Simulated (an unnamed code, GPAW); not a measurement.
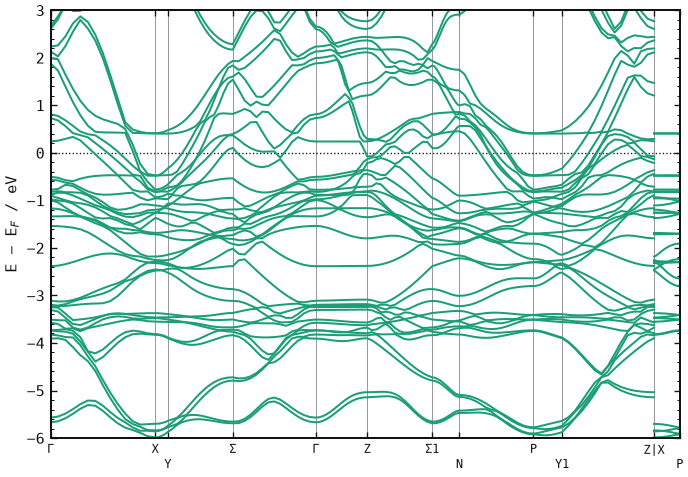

Band structure. Energies are counted from the Fermi level.

Which of these calculations gave it?
A. AlSn, space group P-6m2, 2 atoms in the cell (a = 4.114 Å, c = 3.307 Å (hexagonal axes)); PBEsol
B. CuO, space group P4_2/mmc, 4 atoms in the cell (a = 3.422 Å, c = 4.260 Å (tetragonal axes)); PBE
C. SrCo₂As₂, space group I4/mmm, 5 atoms in the primitive cell (a = 3.982 Å, c = 11.449 Å (tetragonal axes)); PBE+SOC

Answer. C. A metal: bands cross the Fermi level along this path. At Y1 the nearest levels lie 0.33 eV below and 0.41 eV above the Fermi level. A body-centred tetragonal lattice: the path Γ–X–Y–Σ–Γ–Z–Σ1–N–P–Y1–Z|X–P runs through the special points of its Brillouin zone.

Method: PBE, unnamed-code PAW, non-collinear spin, ferromagnetic start, spin-orbit coupling, 7×7×7 k mesh, 420 eV cutoff, Fermi-Dirac smearing of 0.05 eV (unnamed code).

The magnetic state is the one that this start led to; another may lie lower. The run is magnetic, so time reversal doesn't pair the spinor levels. The k mesh is thin for a metal, so its Fermi level is uncertain. The cell is a database's computed one. Bands are joined in order of energy, so crossings between the computed points show as kinks or gaps. In reduced coordinates of the cell that was run, X is (−0.5, 0.5, 0), Y is (−0.5, 0.5, −0.06), Σ is (−0.28, 0.28, −0.28), Z is (0.5, 0.5, −0.5), Σ1 is (0.28, 0.72, −0.72), N is (0, 0.5, −0.5), P is (−0.25, 0.75, −0.25) and Y1 is (0.06, 0.94, −0.5).

Wall times: PBEsol band structure in the unnamed code (2 atoms), 4.1 s on 2 threads of Arm Neoverse V1; PBE band structure with spin-orbit coupling in the unnamed code (5 atoms), 2.3 min on 2 threads of Intel Xeon 6975P-C (Granite Rapids). Each time covers all that its run computed. The hosts were shared, and the unnamed code was a development build.
